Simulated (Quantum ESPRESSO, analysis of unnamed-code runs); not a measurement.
# MgB2C2 (Pnnm):H_i (+1), modes by finite differences (Quantum ESPRESSO), part 2 of 2

Aim: the highest vibrational modes at H_i in MgB2C2 (Pnnm), charge +1, from forces under small displacements. Model: a cell of 60 host atoms with 1 H put in.

Quantum ESPRESSO 7.5; Quantum ESPRESSO plane-wave DFT, PBEsol, PseudoDojo 0.4.1 SR PBEsol standard potentials; relaxation and finite-displacement force constants of a defect supercell.

So far: Starting point; Relaxation.

### 2. Relaxation (continued)

Level of this step: Quantum ESPRESSO plane-wave DFT, PBEsol, PseudoDojo 0.4.1 SR PBEsol standard potentials; relaxation of all atoms of a defect supercell at fixed charge in a uniform background (Quantum ESPRESSO).

Relaxation path (22 of 42):

```
step  energy less that of the first step (eV)
   0                                   0.0000
   2                                  -0.5013
   4                                  -0.5959
   6                                  -0.7276
   8                                  -0.9561
  10                                  -1.0945
  12                                  -1.2404
  14                                  -1.5371
  16                                  -1.7608
  18                                  -1.9632
  20                                  -2.0532
  21                                  -2.0722
  23                                  -2.0927
  25                                  -2.1043
  27                                  -2.1101
  29                                  -2.1133
  31                                  -2.1157
  33                                  -2.1173
  35                                  -2.1183
  37                                  -2.1190
  39                                  -2.1195
  41                                  -2.1197
```

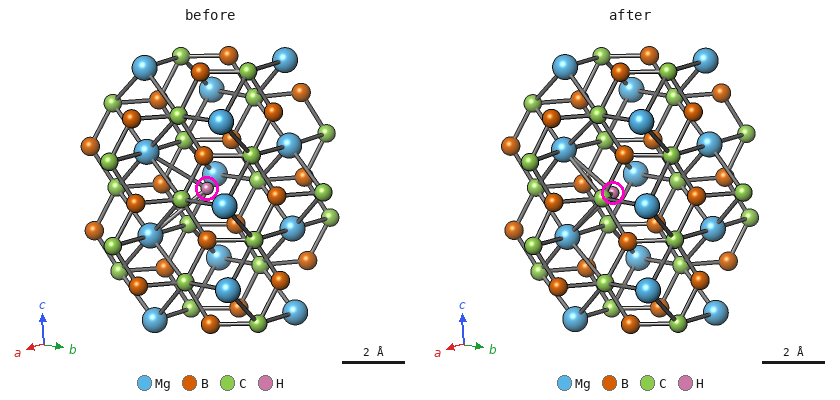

Before and after: the atoms that start within 5 Å of the centre. H61, which moves most, is ringed if it is among them.

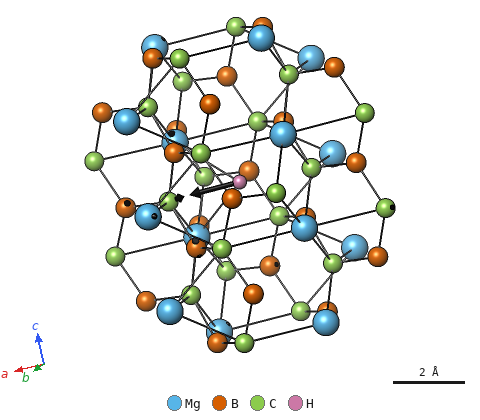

Displacements in the relaxation near the centre, exaggerated; the longest in the cell stands for 0.83 Å.

The atoms that moved most (Å):

```
atom      dx      dy      dz  length
 H61   0.500   0.667  -0.020   0.834
 C13  -0.050  -0.177   0.007   0.184
Mg23   0.080  -0.052   0.071   0.119
 Mg3   0.093  -0.055  -0.046   0.118
  B7   0.057  -0.080   0.026   0.102
 Mg1  -0.087   0.018   0.003   0.089
 C17   0.002  -0.069  -0.012   0.070
 B10  -0.020   0.009  -0.048   0.053
```

From the first step to the last the energy fell by 2.120 eV, and the largest move was 0.83 Å (H61).

### 3. Displaced atoms

Forces at +u and −u give one row of force constants by a central difference; the threshold is tighter, since small differences of forces are read.

4 atoms, the light atom and those nearest to it (B10, C13, B30 and H61) are moved by ±0.015 Å along x, y and z, one at a time: 24 runs. The first:

Contents of pw.in:

```
&CONTROL
  calculation = 'scf'
  prefix = 'pwscf'
  outdir = './tmp'
  pseudo_dir = './pseudo'
  tprnfor = .true.
  disk_io = 'low'
/
&SYSTEM
  ibrav = 0
  nat = 61
  ntyp = 4
  ecutwfc = 84
  nbnd = 152
  occupations = 'smearing'
  smearing = 'fd'
  degauss = 0.00073499
  tot_charge = 1
  nosym = .true.
/
&ELECTRONS
  conv_thr = 1d-09
  electron_maxstep = 100
  mixing_beta = 0.5
  startingpot = 'file'
  startingwfc = 'file'
/
ATOMIC_SPECIES
Mg    24.3050 Mg.upf
B     10.8100 B.upf
C     12.0110 C.upf
H      1.0080 H.upf
CELL_PARAMETERS angstrom
   4.6229305514    7.1761500755    0.0000000000
  -4.6229305514    7.1761500755    0.0000000000
   0.0000000000    0.0000000000    8.3052180169
ATOMIC_POSITIONS angstrom
Mg    -2.3981389136    3.6104409517    1.3831822602
Mg     2.2699097271    3.5946106456    1.3832731362
[... 3 atom lines left out ...]
B     -0.5642928769   12.4140611472    1.3833305575
[... 5 atom lines left out ...]
B      1.7443942226    5.5240930576   -0.0030556962
C     -1.0447043057    1.4226304253    1.3824495322
[... 1 atom line left out ...]
C      0.9798229568    5.6085406780    1.3829789963
[... 16 atom lines left out ...]
B      1.7440579256    5.5239399068    2.7691588944
[... 28 atom lines left out ...]
H      3.1988304464    7.5088143829    1.3826352498
K_POINTS gamma
```

Started as:

```bash
> OMP_NUM_THREADS=1 mpirun -n 4 pw.x -in pw.in > pw.out
```

The log of the run:

```text
[shortened: banners, details of potentials and solvers, and blank lines are left out]
[banner, memory and clock lines left out]
     gamma-point specific algorithms are used
     one sub-group per band group will be used
     bravais-lattice index     =            0
     lattice parameter (alat)  =      16.1313  a.u.
     unit-cell volume          =    3718.6604 (a.u.)^3
     number of atoms/cell      =           61
     number of atomic types    =            4
     number of electrons       =       288.00
     number of Kohn-Sham states=          152
     kinetic-energy cutoff     =      84.0000  Ry
     charge density cutoff     =     336.0000  Ry
     scf convergence threshold =      1.0E-09
     mixing beta               =       0.5000
     number of iterations used =            8  plain     mixing
     Exchange-correlation= PBESOL
                           (   1   4  10   8   0   0   0)
     crystal axes: (cart. coord. in units of alat)
[...]
The initial density is read from file :
     ./tmp/pwscf.save/charge-density
     Self-consistent Calculation
     iteration #  1     ecut=    84.00 Ry     beta= 0.50
     total energy              =   -1854.91752543 Ry
     estimated scf accuracy    <       0.00297466 Ry
     iteration #  2     ecut=    84.00 Ry     beta= 0.50
[...]
total energy              =   -1854.91850751 Ry
     estimated scf accuracy    <          1.1E-09 Ry
     iteration # 11     ecut=    84.00 Ry     beta= 0.50
[...]
k = 0.0000 0.0000 0.0000 ( 24190 PWs)   bands (ev):
   -66.9649 -66.9607 -66.9315 -66.8293 -66.8066 -66.7828 -66.7792 -66.7576
[...]
the Fermi energy is     8.6777 ev
!    total energy              =   -1854.91850751 Ry
     estimated scf accuracy    <          6.1E-11 Ry
[...]
convergence has been achieved in  11 iterations
     Forces acting on atoms (cartesian axes, Ry/au):
     atom    1 type  1   force =    -0.00060521   -0.00033570   -0.00036192
[...]
Total force =     0.021510     Total SCF correction =     0.000016
```

Force on H61 when it is itself moved (eV/Å):

```
move       Fx       Fy       Fz
  −x   0.0750   0.0874   0.0007
  +x  -0.0702  -0.0930   0.0007
  −y   0.0868   0.2718   0.0007
  +y  -0.0940  -0.3023   0.0008
  −z   0.0016  -0.0010   0.0409
  +z   0.0016  -0.0008  -0.0395
```

### 4. The modes

The force constants among the moved atoms are symmetrised, corrected on the diagonal by the sum over all atoms, weighted by the masses and diagonalised.

Frequencies (cm⁻¹): 351, 538, 624, 638, 680, 831, 868, 935, 938, 1009, 1036, 2485.

The highest, neighbours within 1.3 cm⁻¹ together:

```
mode (cm⁻¹)  modes    mostly on  share
       2485      1          H61   0.93
       1036      1  C13 and 2 B   0.87
       1009      1    2 B atoms   0.77
        938      1    2 B atoms   0.77
        935      1    2 B atoms   0.89
        868      1          H61   0.71
        831      1          H61   0.50
        680      1          C13   0.65
```

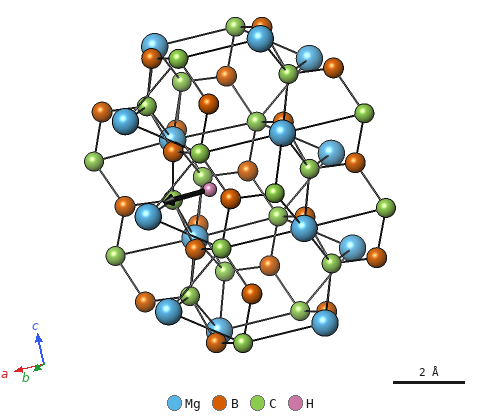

Displacements in the mode at 2485 cm⁻¹; arrows are exaggerated.

With one mass changed (modes that lie mostly on that atom and can be followed):

```
atom  new mass (u)  mode (cm⁻¹)  with the new mass (cm⁻¹)  old over new
 H61         2.014         2485                      1822         1.364
```

### 5. Results

```yaml
atoms_displaced: 4
highest_modes: 2485, 1036, 1009, 938 cm⁻¹
highest_mode_lies_on: H61, share 0.93
```

**Reading.** The highest mode lies at 2485 cm⁻¹, with a share of 0.93 on H61. In the relaxed cell the nearest neighbours of H61 are C13 at 1.15 Å, B10 at 1.98 Å and B30 at 1.98 Å. A mass of 2.01 u on H61 moves the 2485 cm⁻¹ mode to 1822 cm⁻¹, a ratio of 1.364 against 1.414 for the atom alone on a fixed wall. The host's spectrum isn't part of this session; modes inside it are discrete here only because the other atoms are held. Limits: harmonic modes at zero temperature, one cell at the zone centre, and PBEsol's own bond lengths, which move frequencies by a few per cent; hydrogen in a bridge or a short hydrogen bond is strongly anharmonic, and modes on the outer displaced atoms depend on the cut.

[Logs are printed without paths, hosts, clocks, repeated set-up lines and the standing remarks that a program may print on its own settings, such as how far it seeks lower states.]

[Hosts, paths, dates, database ids (printed as entryN), source tags and the programs' standing remarks are cut or masked in the printed files.]
